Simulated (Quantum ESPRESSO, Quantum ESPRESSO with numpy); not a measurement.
# CaS (Oldhamite): band edges, effective masses and transport, part 4 of 4

Aim: where do the bands of CaS (Oldhamite) have their extrema, how heavy are electrons and holes, and what Seebeck coefficient follows?

Quantum ESPRESSO 7.5; DFT PBE, scalar-relativistic, plane waves, GBRV ultrasoft pseudopotentials.

So far, gap on the ground-state mesh (eV): step 2 (a first look on a coarse mesh) 2.35; step 3 (ground state) 2.35.

The database entry behind the starting cell differs from later determinations by our own check (0.1 to 0.3 % short, probably kX units), so it need not match the best structure at ambient conditions.

**6. Effective masses**

The curvature is taken from levels at small steps around each extremum, in 13 directions and at two step lengths.

Input file bands.in:

```
&CONTROL
  verbosity = 'high'
  calculation = 'bands'
  prefix      = 'x'
  outdir      = './tmp'
  pseudo_dir  = './pseudo'
/
&SYSTEM
  nbnd = 16
  ibrav       = 0
  nat         = 2
  ntyp        = 2
  ecutwfc     = 40.0
  ecutrho     = 240.0
  occupations = 'fixed'
/
&ELECTRONS
  diago_full_acc = .true.
  diago_thr_init = 1.0d-9
  conv_thr         = 1.0d-12
  mixing_beta      = 0.7
  electron_maxstep = 100
/
ATOMIC_SPECIES
 Ca     40.0780  Ca.upf
 S      32.0600  S.upf
CELL_PARAMETERS angstrom
     0.000000000    2.843000000    2.843000000
     2.843000000    0.000000000    2.843000000
     2.843000000    2.843000000    0.000000000
ATOMIC_POSITIONS crystal
 Ca     0.000000000   0.000000000   0.000000000
 S      0.500000000   0.500000000   0.500000000
K_POINTS crystal
 106
   0.000000000 -0.500000000 -0.500000000 1
   0.000000000 -0.481900900 -0.481900900 1
   0.018099100 -0.500000000 -0.481900900 1
   0.018099100 -0.481900900 -0.500000000 1
   0.012797996 -0.487202004 -0.474404007 1
  -0.012797996 -0.487202004 -0.500000000 1
   0.012797996 -0.474404007 -0.487202004 1
  -0.012797996 -0.500000000 -0.487202004 1
      [... 98 more points cut here ...]
```

The run is started by

```
$ OMP_NUM_THREADS=1 mpirun -n 4 pw.x -nk 4 -in bands.in > bands.out
```

Log:

```text
[banner, memory and clock lines left out]
Program PWSCF v.7.5

     Atomic positions and unit cell read from directory:
     ./tmp/x.save/

     Message from routine setup:
     using ibrav=0 with symmetry is DISCOURAGED, use correct ibrav instead

     G-vector sticks info

     bravais-lattice index     =            0
     lattice parameter (alat)  =       7.5979  a.u.
     unit-cell volume          =     310.1396 (a.u.)^3
     number of atoms/cell      =            2
     number of atomic types    =            2
     number of electrons       =        16.00
     number of Kohn-Sham states=           16
     kinetic-energy cutoff     =      40.0000  Ry
     charge density cutoff     =     240.0000  Ry
     Exchange-correlation=  SLA  PW   PBX  PBC
                           (   1   4   3   4   0   0   0)

     celldm(1)=   7.597850  celldm(2)=   0.000000  celldm(3)=   0.000000
     celldm(4)=   0.000000  celldm(5)=   0.000000  celldm(6)=   0.000000

     crystal axes: (cart. coord. in units of alat)
               a(1) = (   0.000000   0.707107   0.707107 )
               a(2) = (   0.707107   0.000000   0.707107 )
               a(3) = (   0.707107   0.707107   0.000000 )

     reciprocal axes: (cart. coord. in units 2 pi/alat)
               b(1) = ( -0.707107  0.707107  0.707107 )
               b(2) = (  0.707107 -0.707107  0.707107 )
               b(3) = (  0.707107  0.707107 -0.707107 )

     PseudoPot. # 1 for Ca read from file:
     ./pseudo/Ca.upf
     Pseudo is Ultrasoft + core correction, Zval = 10.0
     Using radial grid of  845 points,  6 beta functions with:
                l(1) =   0
                l(2) =   0
                l(3) =   1
                l(4) =   1
                l(5) =   2
                l(6) =   2
     Q(r) pseudized with  8 coefficients,  rinner =    1.500   1.500   1.500
                                                       1.500   1.500

     PseudoPot. # 2 for S  read from file:
     ./pseudo/S.upf
     Pseudo is Ultrasoft + core correction, Zval =  6.0
     Using radial grid of  907 points,  6 beta functions with:
                l(1) =   0
                l(2) =   0
                l(3) =   1
                l(4) =   1
                l(5) =   2
                l(6) =   2
     Q(r) pseudized with  8 coefficients,  rinner =    1.300   1.300   1.300
                                                       1.300   1.300

     atomic species   valence    mass     pseudopotential
     Ca               10.00    40.07800     Ca( 1.00)
     S                 6.00    32.06000     S ( 1.00)

     48 Sym. Ops., with inversion, found

   Cartesian axes

     site n.     atom                  positions (alat units)
         1        Ca     tau(   1) = (   0.0000000   0.0000000   0.0000000  )
         2        S      tau(   2) = (   0.7071068   0.7071068   0.7071068  )

   Crystallographic axes

     site n.     atom                  positions (cryst. coord.)
         1        Ca     tau(   1) = (  0.0000000  0.0000000  0.0000000  )
         2        S      tau(   2) = (  0.5000000  0.5000000  0.5000000  )

     number of k points=   106
                       cart. coord. in units 2pi/alat
        k(    1) = (  -0.7071068   0.0000000   0.0000000), wk =   0.0188679
        k(    2) = (  -0.6815108   0.0000000  -0.0000000), wk =   0.0188679
        k(    3) = (  -0.7071068   0.0255960  -0.0000000), wk =   0.0188679
        k(    4) = (  -0.7071068   0.0000000   0.0255960), wk =   0.0188679
        k(    5) = (  -0.6890077   0.0180991  -0.0000000), wk =   0.0188679
        k(    6) = (  -0.6890077  -0.0180991   0.0000000), wk =   0.0188679
        [...]

                       cryst. coord.
        k(    1) = (   0.0000000  -0.5000000  -0.5000000), wk =   0.0188679
        k(    2) = (   0.0000000  -0.4819009  -0.4819009), wk =   0.0188679
        k(    3) = (   0.0180991  -0.5000000  -0.4819009), wk =   0.0188679
        k(    4) = (   0.0180991  -0.4819009  -0.5000000), wk =   0.0188679
        k(    5) = (   0.0127980  -0.4872020  -0.4744040), wk =   0.0188679
        k(    6) = (  -0.0127980  -0.4872020  -0.5000000), wk =   0.0188679
        [...]

     Dense  grid:    19579 G-vectors     FFT dimensions: (  40,  40,  40)

     Smooth grid:    10657 G-vectors     FFT dimensions: (  32,  32,  32)

     Dynamical RAM for                 wfc:       0.32 MB

     Dynamical RAM for     wfc (w. buffer):       0.32 MB

     Dynamical RAM for           str. fact:       0.60 MB

     Dynamical RAM for           local pot:       0.00 MB

     Dynamical RAM for          nlocal pot:       0.73 MB

     Dynamical RAM for                qrad:       2.49 MB

     Dynamical RAM for          rho,v,vnew:       2.36 MB

     Dynamical RAM for           G-vectors:       1.20 MB

     Dynamical RAM for          h,s,v(r/c):       0.05 MB

     Dynamical RAM for          <psi|beta>:       0.01 MB

     Dynamical RAM for                 psi:       0.65 MB

     Dynamical RAM for                hpsi:       0.65 MB

     Dynamical RAM for                spsi:       0.65 MB

     Dynamical RAM for      wfcinit/wfcrot:       0.65 MB

     Dynamical RAM for           addusdens:      14.19 MB

     Check: negative core charge=   -0.000001

     The potential is recalculated from file :
     ./tmp/x.save/charge-density

     Starting wfcs are   14 randomized atomic wfcs +    2 random wfcs

     Band Structure Calculation
     Davidson diagonalization with overlap

     Computing kpt #:     1  of    27 on this pool

     Computing kpt #:     2  of    27 on this pool

     Computing kpt #:     3  of    27 on this pool

     Computing kpt #:     4  of    27 on this pool

     Computing kpt #:     5  of    27 on this pool

     Computing kpt #:     6  of    27 on this pool

     Computing kpt #:     7  of    27 on this pool

     Computing kpt #:     8  of    27 on this pool

     Computing kpt #:     9  of    27 on this pool

     Computing kpt #:    10  of    27 on this pool

     Computing kpt #:    11  of    27 on this pool

     Computing kpt #:    12  of    27 on this pool

     Computing kpt #:    13  of    27 on this pool

     Computing kpt #:    14  of    27 on this pool

     Computing kpt #:    15  of    27 on this pool

     Computing kpt #:    16  of    27 on this pool

[...]
Computing kpt #:    20  of    27 on this pool

     Computing kpt #:    21  of    27 on this pool

     Computing kpt #:    22  of    27 on this pool

     Computing kpt #:    23  of    27 on this pool

     Computing kpt #:    24  of    27 on this pool

     Computing kpt #:    25  of    27 on this pool

     Computing kpt #:    26  of    27 on this pool

     Computing kpt #:    27  of    27 on this pool

     ethr =  1.00E-09,  avg # of iterations = 39.5

     End of band structure calculation

          k =-0.7071 0.0000 0.0000 (  1298 PWs)   bands (ev):

   -33.1101 -14.2248 -14.1499 -14.1499  -4.6289   3.7935   5.2688   5.2688
     8.4324  11.6848  12.1226  12.8730  12.8807  12.8807  16.4687  17.9172

          k =-0.6815 0.0000-0.0000 (  1318 PWs)   bands (ev):

   -33.1101 -14.2245 -14.1498 -14.1498  -4.6295   3.7917   5.2701   5.2701
     8.4367  11.6817  12.1269  12.8793  12.8793  12.8804  16.4656  17.9160

          k =-0.7071 0.0256-0.0000 (  1316 PWs)   bands (ev):

   -33.1101 -14.2245 -14.1502 -14.1501  -4.6275   3.7961   5.2577   5.2582
     8.4520  11.6959  12.1402  12.8706  12.8720  12.8808  16.4562  17.8974

          k =-0.7071 0.0000 0.0256 (  1316 PWs)   bands (ev):

   -33.1101 -14.2245 -14.1502 -14.1501  -4.6275   3.7961   5.2577   5.2582
     8.4520  11.6959  12.1402  12.8706  12.8720  12.8808  16.4562  17.8974

     [... levels at further points cut ...]
          k = 0.0111-0.0111-0.0111 (  1363 PWs)   bands (ev):

   -33.1252 -14.1011 -14.1007 -14.1007  -5.2550   6.0650   6.0737   6.0737
    10.2448  10.2478  10.2478  10.2742  10.8439  10.8439  16.9473  19.1205

     XML data file, pseudopotentials, collected wavefunctions
```

Elapsed: 5.3 s, on 4 MPI ranks of Arm Neoverse V2, shared host; peak memory 0.09 GiB; 21 s of CPU time.

Numbers from this step:

| Property | Result |
| --- | --- |
| gap | 2.355 eV |
| least direct gap at the extrema | 3.164 eV |

Principal masses from central differences at 0.008 and 0.03 1/Å; none where several bands meet, where no mass tensor could be fitted or where the gap at the point is too small for a parabola; 0.04 and 0.08 1/Å away from Γ, extrapolated to zero step, since the plane-wave count jumps with k. Band extrema:

```tsv
band	point	k1	k2	k3	valleys in the zone	degeneracy	E - E_VBM (eV)	direct gap there (eV)	m1 (m_e)	m2 (m_e)	m3 (m_e)	DOS mass of one valley (m_e)	conductivity mass (m_e)	non-parabolicity (1/eV)
conduction	X	0	-0.5	-0.5	3	1	2.355	3.164	0.311	0.311	1.42	0.516	0.42	-
valence	Γ	0	0	0	1	3	0	4.166	-	-	-	-	-	-
```

Cartesian directions of the cell. Directional masses, by row:

```tsv
band	point	branch from the edge	offset from the edge (eV)	m along 100 (m_e)	m along 010 (m_e)	m along 001 (m_e)	m along 110 (m_e)	m along 101 (m_e)	m along 011 (m_e)	m along 111 (m_e)
conduction	X	1	0	1.42	0.311	0.311	0.51	0.51	0.311	0.42
valence	Γ	1	0	1.21	1.21	1.21	1.21	1.21	1.21	0.853
valence	Γ	2	0	1.21	1.21	1.21	0.744	0.744	0.744	0.853
valence	Γ	3	0	0.227	0.227	0.227	0.258	0.258	0.258	0.269
```

The band alignment (eV, zero at the valence-band maximum):

```tsv
	energy (eV)
conduction X	2.35
valence Γ	0.00
valence Γ	0.00
valence Γ	0.00
```

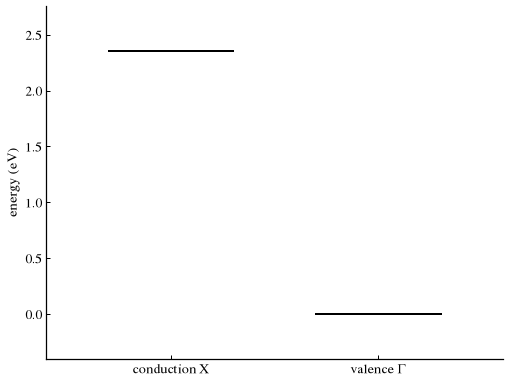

Band alignment.

The refined gap is 2.355 eV, within a few meV of the value on the ground-state mesh. The valence top is threefold here, which spin–orbit coupling would split.

**7. Boltzmann transport at constant relaxation time**

Boltzmann transport with one relaxation time: doping only moves the chemical potential, and τ drops out of the Seebeck and Hall coefficients.

This step: DFT PBE, scalar-relativistic, plane waves, GBRV ultrasoft pseudopotentials (Quantum ESPRESSO with numpy post-processing).

This step gave:

```
hole density-of-states mass at 300 K     : 1.69 m_e, all valleys
electron density-of-states mass at 300 K : 1.08 m_e, all valleys; rough where light
gap used                                 : 2.355 eV
```

Rigid bands, constant relaxation time; rows that the mesh does not resolve are left out; x, y and z agree. Transport, by row, the first 40 of 48 rows:

```tsv
T (K)	doping (cm^-3, + holes)	mu - E_VBM (eV)	S x (uV/K)	sigma/tau x (1/(Ω m s))	kappa_e/tau x (W/(m K s))	S² sigma/tau x (W/(m K² s))	R_H, B along z (cm³/C)	Lorenz number (1e-8 V²/K²)	conductivity mass (m_e)	minority/majority carriers	mean S with tau ~ 1/DOS (uV/K)
300	-1.00e21	2.673	-33	5.88e19	4.20e14	6.39e10	-0.0055	2.38	0.48	6.90e-47	-19.2
300	-3.00e20	2.498	-71.4	1.87e19	1.26e14	9.55e10	-0.0183	2.25	0.452	2.00e-43	-47.9
300	-1.00e20	2.417	-131.5	6.38e18	3.94e13	1.10e11	-0.0549	2.06	0.442	1.30e-41	-97.6
300	-3.00e19	2.366	-218.7	1.93e18	1.12e13	9.25e10	-0.183	1.93	0.437	3.30e-40	-176.5
300	-1.00e19	2.331	-308	6.47e17	3.66e12	6.14e10	-0.548	1.88	0.436	3.80e-39	-262.2
300	-3.00e18	2.298	-409.7	1.94e17	1.09e12	3.26e10	-1.83	1.87	0.435	4.60e-38	-362.5
300	-1.00e18	2.269	-503.8	6.48e16	3.62e11	1.64e10	-5.49	1.86	0.435	4.20e-37	-456.1
300	-1.00e17	2.209	-701.9	6.48e15	3.61e10	3.19e9	-54.9	1.86	0.435	4.30e-35	-654.1
300	1.00e17	0.1631	762.6	3.25e15	1.80e10	1.89e9	80.5	1.85	0.868	4.30e-35	710
300	1.00e18	0.1035	564.3	3.24e16	1.80e11	1.03e10	8.05	1.85	0.868	4.30e-37	511.9
300	3.00e18	0.0747	469.9	9.73e16	5.41e11	2.15e10	2.68	1.85	0.869	4.70e-38	417.8
300	1.00e19	0.0425	367.2	3.24e17	1.81e12	4.37e10	0.805	1.86	0.87	4.00e-39	316
300	3.00e19	0.0111	275.5	9.69e17	5.47e12	7.35e10	0.268	1.88	0.873	4.00e-40	226.5
300	1.00e20	-0.0304	181	3.20e18	1.87e13	1.05e11	0.0798	1.95	0.882	2.40e-41	137.7
300	3.00e20	-0.0857	107.4	9.32e18	5.87e13	1.08e11	0.0265	2.1	0.907	9.40e-43	71.9
300	1.00e21	-0.1931	53.4	2.83e19	1.96e14	8.05e10	0.00807	2.31	0.996	4.40e-45	26.7
600	-1.00e21	2.666	-65.1	5.82e19	7.90e14	2.46e11	-0.00551	2.26	0.485	6.80e-24	-39.2
600	-3.00e20	2.483	-128.4	1.84e19	2.27e14	3.04e11	-0.0183	2.05	0.458	7.70e-22	-92.7
600	-1.00e20	2.386	-207	6.26e18	7.21e13	2.68e11	-0.0549	1.92	0.45	1.50e-20	-165.1
600	-3.00e19	2.309	-304.3	1.89e18	2.11e13	1.75e11	-0.183	1.86	0.447	2.20e-19	-259
600	-1.00e19	2.248	-397	6.31e17	6.98e12	9.95e10	-0.549	1.84	0.446	2.20e-18	-350.5
600	-3.00e18	2.185	-500.1	1.90e17	2.09e12	4.74e10	-1.83	1.84	0.446	2.50e-17	-453.1
600	-1.00e18	2.127	-594.6	6.32e16	6.96e11	2.23e10	-5.49	1.84	0.446	2.30e-16	-547.4
600	-1.00e17	2.008	-792.9	6.32e15	6.96e10	3.97e9	-54.9	1.83	0.446	2.30e-14	-745.7
600	1.00e17	0.3839	855	3.05e15	3.32e10	2.23e9	80.5	1.81	0.923	2.30e-14	800.7
600	1.00e18	0.2647	656.6	3.05e16	3.32e11	1.32e10	8.05	1.81	0.923	2.30e-16	602.4
600	3.00e18	0.2077	562	9.15e16	9.95e11	2.89e10	2.68	1.81	0.924	2.50e-17	507.8
600	1.00e19	0.1448	458.6	3.05e17	3.32e12	6.41e10	0.805	1.82	0.924	2.20e-18	404.6
600	3.00e19	0.0859	365	9.12e17	9.99e12	1.22e11	0.268	1.82	0.927	2.40e-19	311.5
600	1.00e20	0.0168	264.7	3.02e18	3.36e13	2.11e11	0.0804	1.86	0.935	1.90e-20	212.7
600	3.00e20	-0.0589	179.2	8.83e18	1.03e14	2.83e11	0.0268	1.94	0.958	1.40e-21	130.1
600	1.00e21	-0.1789	102.2	2.72e19	3.47e14	2.84e11	0.00816	2.12	1.04	4.30e-23	57.7
900	-1.00e21	2.654	-94.5	5.74e19	1.11e15	5.12e11	-0.00552	2.15	0.491	4.50e-16	-60.4
900	-3.00e20	2.457	-170.8	1.81e19	3.19e14	5.28e11	-0.0184	1.96	0.468	1.90e-14	-129.1
900	-1.00e20	2.339	-256	6.12e18	1.03e14	4.01e11	-0.055	1.87	0.461	2.60e-13	-210.4
900	-3.00e19	2.233	-356.1	1.85e18	3.05e13	2.34e11	-0.183	1.84	0.458	3.40e-12	-308.7
900	-1.00e19	2.145	-449.7	6.16e17	1.01e13	1.25e11	-0.55	1.83	0.457	3.20e-11	-401.8
900	-3.00e18	2.05	-553.1	1.85e17	3.04e12	5.66e10	-1.83	1.82	0.457	3.60e-10	-504.9
900	-1.00e18	1.965	-647.6	6.17e16	1.01e12	2.59e10	-5.5	1.82	0.457	3.30e-9	-599.4
900	-1.00e17	1.786	-846	6.17e15	1.01e11	4.42e9	-55	1.82	0.457	3.30e-7	-797.8
```

Mean of the diagonal. Table of Seebeck coefficient by p-type doping:

```tsv
p-type doping (cm^-3)	300 K (μV/K)	600 K (μV/K)	900 K (μV/K)
1.0e17	763	855	911
1.0e18	564	657	713
3.0e18	470	562	618
1.0e19	367	459	515
3.0e19	276	365	421
1.0e20	181	265	319
3.0e20	107	179	230
1.0e21	53.4	102	144
```

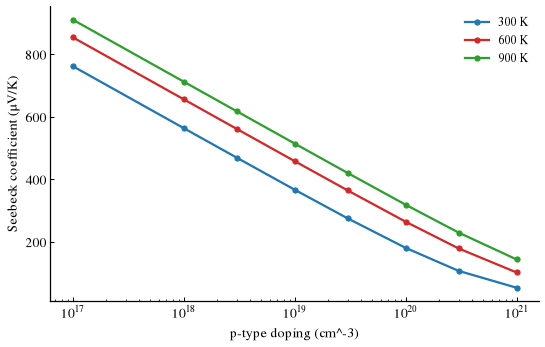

Seebeck coefficient against p-type doping.

The density of states has structure finer than the step of the table below, so its rows give means over 0.25 eV, whole bins alone (the curve runs from -1.5 to 3.84 eV). Peaks (eV: height): -1.140: 11.8.

Density of states against energy, zero at the valence-band maximum; means over each step:

```tsv
energy (eV)	density of states (states/eV/cell)
-1.25	4.48
-1.00	4.89
-0.75	2.37
-0.50	1.02
-0.25	0.478
0.00	0.0873
0.25	0
0.50	0
0.75	0
1.00	0
1.25	0
1.50	0
1.75	0
2.00	0
2.25	0.00300
2.50	0.138
2.75	0.261
3.00	0.370
3.25	0.486
3.50	0.611
```

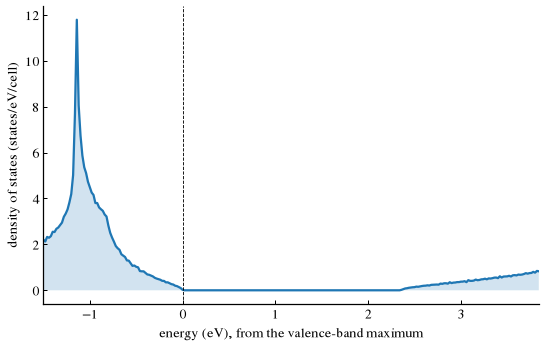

Density of states, plotted against energy.

Settings: bands on 20×20×20 points, 1607 star functions (5 a point), sums on 120×120×120; no shift of the gap.

The thermal density-of-states mass of electrons, 1.1 mₑ, agrees with 1.1 mₑ from the curvature and the valley count.

**8. What came out**

* gap: 2.355 eV, indirect
* valence-band maximum: Γ
* conduction-band minimum: X
* electron masses (mₑ): 0.311, 0.311, 1.42
* electron valleys: 3
* hole masses along [100], from the top branch down (mₑ): 1.21, 1.21, 0.227
* hole masses along [111], from the top branch down (mₑ): 0.853, 0.853, 0.269
* Seebeck coefficient at 300 K, n-type 1e19 cm⁻³ (x, y, z): -308, -308, -308 µV/K
* Seebeck coefficient at 300 K, p-type 1e19 cm⁻³ (x, y, z): 367, 367, 367 µV/K

**Reading.** CaS (Oldhamite) has an indirect gap of 2.35 eV at this level, from Γ to X, with conductivity masses of 0.42 mₑ (from the curvature) for electrons and 0.87 mₑ (thermal average) for holes. The conduction valley is strongly anisotropic: its heaviest mass is 4.6 times its lightest. The valence top is 3-fold degenerate, so holes have several branches whose masses depend on direction. At 1e20 cm⁻³ and 300 K the power factor over τ is about equal for electrons and holes. Between 1e17 and 1e18 cm⁻³ the Seebeck coefficient of holes falls by 198 µV/K, the (k/e) ln 10 = 198 µV/K a decade of a non-degenerate gas. Semilocal functionals usually give gaps that are too small, and light masses that are too light along with them. Without spin–orbit coupling the valence top is threefold; the coupling would split off one band and change the heavy-hole masses.

[Launcher and loader lines and one remark on files are left out of these logs.]

[Logs are printed without paths, hosts, clocks, repeated set-up lines and the standing remarks that a program may print on its own settings, such as how far it seeks lower states.]

[Hosts, paths, dates, database ids (printed as entryN), source tags and the programs' standing remarks are cut or masked in the printed files.]
